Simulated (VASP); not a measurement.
# Tellurium: structure and properties in VASP, part 4 of 4

What structure and properties does r2SCAN give Tellurium, and how near are they to the measured ones? The start is a cell from a database of measured crystal structures.

VASP 6.6.1, plane waves and PAW; the level of theory is named at each step.

So far, gap on the k-mesh (eV): step 2 (full relaxation (r2SCAN)) 0.785; step 3 (second relaxation) 0.785; step 6 (density of states (r2SCAN)) 0.955. The relaxed cell has a = 4.605, c = 5.919 Å (conventional setting).

The database entry behind the starting cell differs from later determinations by our own check (inner coordinate of an old entry), so it need not match the best structure at ambient conditions.

## Step 8: Bands along the symmetry lines (r2SCAN + SOC) (continued)

Level of this step: r2SCAN, spin-orbit coupling; plane waves and PAW (Te) (VASP).

The electronic bands at the labelled points (eV, zero at the valence-band top; v1 is the highest filled band, c1 the lowest empty one):

```tsv
point	v4	v3	v2	v1	c1	c2	c3	c4
Γ	-1.84	-1.84	-0.86	-0.86	0.76	0.76	1.24	1.24
M	-1.45	-1.45	-1.11	-1.11	1.09	1.09	1.26	1.26
K	-2.92	-2.88	-2.42	-2.42	2.62	2.67	2.81	2.81
Γ	-1.84	-1.84	-0.86	-0.86	0.76	0.76	1.24	1.24
A	-1.45	-1.45	-1.28	-1.28	0.52	0.52	0.65	0.65
L	-2.02	-2.02	-0.27	-0.27	0.93	0.93	1.84	1.84
H	-0.38	-0.38	-0.11	-0.01	0.29	0.29	1.54	1.57
A	-1.45	-1.45	-1.28	-1.28	0.52	0.52	0.65	0.65
jump to L	-2.02	-2.02	-0.27	-0.27	0.93	0.93	1.84	1.84
M	-1.45	-1.45	-1.11	-1.11	1.09	1.09	1.26	1.26
jump to K	-2.92	-2.88	-2.42	-2.42	2.62	2.67	2.81	2.81
H	-0.38	-0.38	-0.11	-0.01	0.29	0.29	1.54	1.57
```

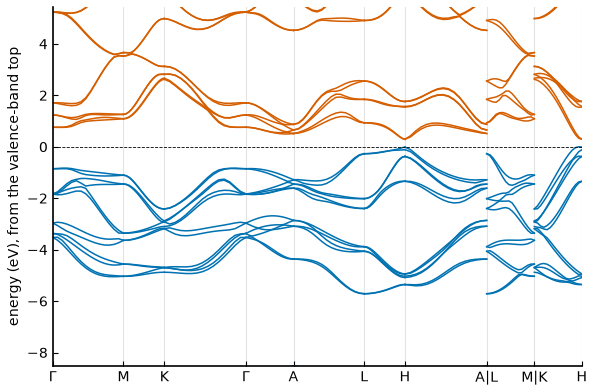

Electronic bands along the path; lines of filled and empty bands in two colours.

The gap moves by -0.19 eV against r2SCAN, which ran on another mesh.

The path shows an indirect gap of 0.29 eV (valence top between K and H, conduction bottom at H). The least direct gap is 0.30 eV.

## Step 9: Ionic relaxation at fixed cell (r2SCAN), changed input

This step: r2SCAN; plane waves and PAW (Te) (VASP 6.6.1).

This run is made with a changed input; what comes of it follows.

File INCAR:

```
SYSTEM = Te
PREC = Accurate
ENCUT = 400
EDIFF = 1E-06
NELM = 69
ISMEAR = 0
SIGMA = 0.05
LREAL = .FALSE.
ALGO = Normal
METAGGA = R2SCAN
LASPH = .TRUE.
NBANDS = 8
LORBIT = 11
LWAVE = .FALSE.
LCHARG = .FALSE.
KPAR = 2
IBRION = 2
NSW = 30
ISIF = 2
EDIFFG = -0.01
```

File POSCAR:

```
Te
1.0
    4.6053105293      0.0000000000      0.0000000000
   -2.3026552646      3.9883159107      0.0000000000
    0.0000000000      0.0000000000      5.9185311832
Te
3
Direct
    0.2547234923      0.0000000000      0.3333333333
    0.0000000000      0.2547234923      0.6666666667
    0.7452765077      0.7452765077      0.0000000000
```

File KPOINTS:

```
Automatic mesh
0
Gamma
5 5 4
0 0 0
```

PAW data sets: Te (PBE family, release 64).

Started as:

```console
$ mpirun -np 2 vasp_std
```

Output:

```text
[banner, memory and clock lines left out]
running    2 mpi-ranks, on    1 nodes
[...]
|                                                                             |
|               ----> ADVICE to this user running VASP <----                  |
|                                                                             |
|     You enforced a specific xc type in the INCAR file but a different       |
|     [... a line on the potential file left out ...]
|     I HOPE YOU KNOW WHAT YOU ARE DOING!                                     |
|                                                                             |

 LDA part: xc-table for (None), standard interpolation
|                                                                             |
|     EEEEEEE  RRRRRR   RRRRRR   OOOOOOO  RRRRRR      ###     ###     ###     |
|     E        R     R  R     R  O     O  R     R     ###     ###     ###     |
|     E        R     R  R     R  O     O  R     R     ###     ###     ###     |
|     EEEEE    RRRRRR   RRRRRR   O     O  RRRRRR       #       #       #      |
|     E        R   R    R   R    O     O  R   R                               |
|     E        R    R   R    R   O     O  R    R      ###     ###     ###     |
|     EEEEEEE  R     R  R     R  OOOOOOO  R     R     ###     ###     ###     |
|                                                                             |
|     The number of bands is not sufficient to hold all electrons. I am       |
|     sorry, but this calculation does not make sense. If you want to         |
|     calculate only selected states, you need to set either EFERMI or        |
|     EREF. EREF specifies around which energy states are supposed to be      |
|     calculated.                                                             |
|     I found NBANDS = 8, NELECT = 18.                                        |
|                                                                             |
|       ---->  I REFUSE TO CONTINUE WITH THIS SICK JOB ... BYE!!! <----       |
|                                                                             |

1
1
```

Elapsed: 4.2 s, on 2 MPI ranks of AMD EPYC 7R43, shared host.

VASP stopped before it finished a first electronic cycle.

VASP's message: “The number of bands is not sufficient to hold all electrons. I am sorry, but this calculation does not make sense. If you want to”. No number of this run is used.

The fault in the input: too few bands (NBANDS = 8). Raise NBANDS over half the electron count, with some empty bands.

## Step 10: What came out

| Property | Result |
| --- | --- |
| relaxed volume | 36.24 Å³/atom |
| relaxed conventional cell a, b, c | 4.605, 4.605, 5.919 Å; angles 90.0, 90.0, 120.0° |
| space group after relaxing, within 0.02 Å | P3_121 (No. 152) |
| band gap | 0.478 eV, indirect (least direct gap of that run 0.526 eV) |
| gap among the points of the DOS mesh alone, an upper bound | 0.955 eV |
| highest zone-centre mode | 143 cm⁻¹ |
| band gap (r2SCAN + SOC) | 0.292 eV, indirect (least direct gap of that run 0.304 eV) |

What this shows: With r2SCAN, Tellurium relaxes to 36.24 Å³/atom in space group P3_121 (held by the symmetry of the run) and has an indirect gap of 0.478 eV. Against the listed cell the volume lies +6.8 % (a +3.4 %, c -0.1 %). Band structure (r2SCAN): The path shows an indirect gap of 0.48 eV (valence top between L and H, conduction bottom at H). The least direct gap is 0.53 eV. Vibrations at Γ (r2SCAN): The highest mode in this list at Γ lies at 143.5 cm⁻¹. Bands along the symmetry lines (r2SCAN + SOC): The path shows an indirect gap of 0.29 eV (valence top between K and H, conduction bottom at H). The least direct gap is 0.30 eV. Semilocal functionals usually underestimate gaps. Modes at Γ alone can't show that the crystal is stable at other wave vectors, and the LO-TO splitting is not included. The bonds form chains, and without a dispersion term the spacing between them, and what depends on it, is unreliable. No search among competing phases was made. All values are for a static lattice at zero temperature.

Calculation against experiment:

| quantity | measured | r2SCAN |
| --- | --- | --- |
| Raman mode, A1 (cm⁻¹) | 120 | 129 (+7.6 %) |

Measured values from arxiv:2102.11580 (2021).

**Verdict.** The Raman mode is off by +7.6 %: a clear miss. The grades are ours: good and fair within 3 and 7 % for the Raman mode. 2 further measured lines are left out: they lack a usable label, or no computed mode of their label or degeneracy could be paired (by label, or within 15 % without labels). Zero-point motion and thermal expansion (measured at up to 300 K) are not in the computed Raman mode.

[Lines on the potential files, build, host, timing and source positions are cut from VASP's logs without a mark.]

[Logs are printed without paths, hosts, clocks, repeated set-up lines and the standing remarks that a program may print on its own settings, such as how far it seeks lower states.]

[Hosts, paths, dates, database ids (printed as entryN), source tags and the programs' standing remarks are cut or masked in the printed files.]

[A measured line is paired with the nearest computed mode of its activity, which favours agreement.]

[In band tables of VASP the shares of atoms and orbitals are scaled to a sum of 1 inside the atoms' spheres.]
